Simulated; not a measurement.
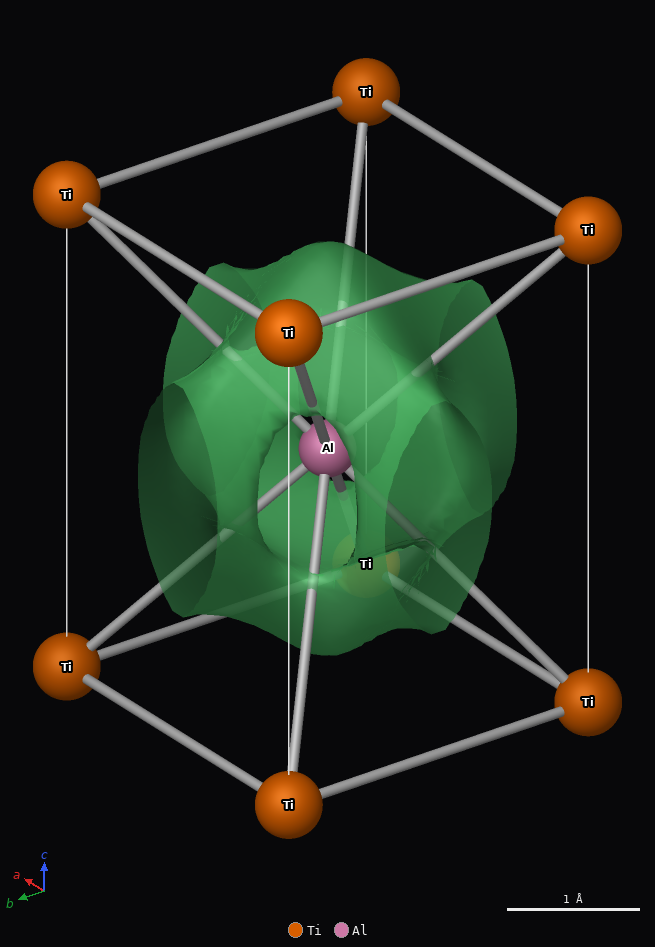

The picture shows: TiAl. Isosurface of the ELF at 0.6 (green), seen at an oblique angle. Only the valence region is drawn (cores and ρ < 0.01 e/Å³ removed). Sticks mark near contacts.

Space group P4/mmm; computed pressure about −3 GPa in this cell; computed without spin polarisation.

All numbers below come from an electronic-structure code, DFT PBEsol, scalar-relativistic, plane waves, PAW.

Q: Describe the localisation domains.

A: The surface consists of sheets that run through the cell in two directions, counted in one cell of 2 atoms. Any copies at cell faces, edges or corners count once. Profiles from the grid: Al–Al (2.83 Å): the ELF peaks at about 0.70 between the atoms. Ti–Ti (2.83 Å): the ELF is about 0.30 at the midpoint: no shared electron pair shows on this line.

The PBEsol single point behind this (2 atoms in its input) needed 4.9 s on one thread of Intel Xeon 6975P-C (Granite Rapids), with a peak memory of 0.48 GiB. The host was shared, so the time is rough. The program was a development build.
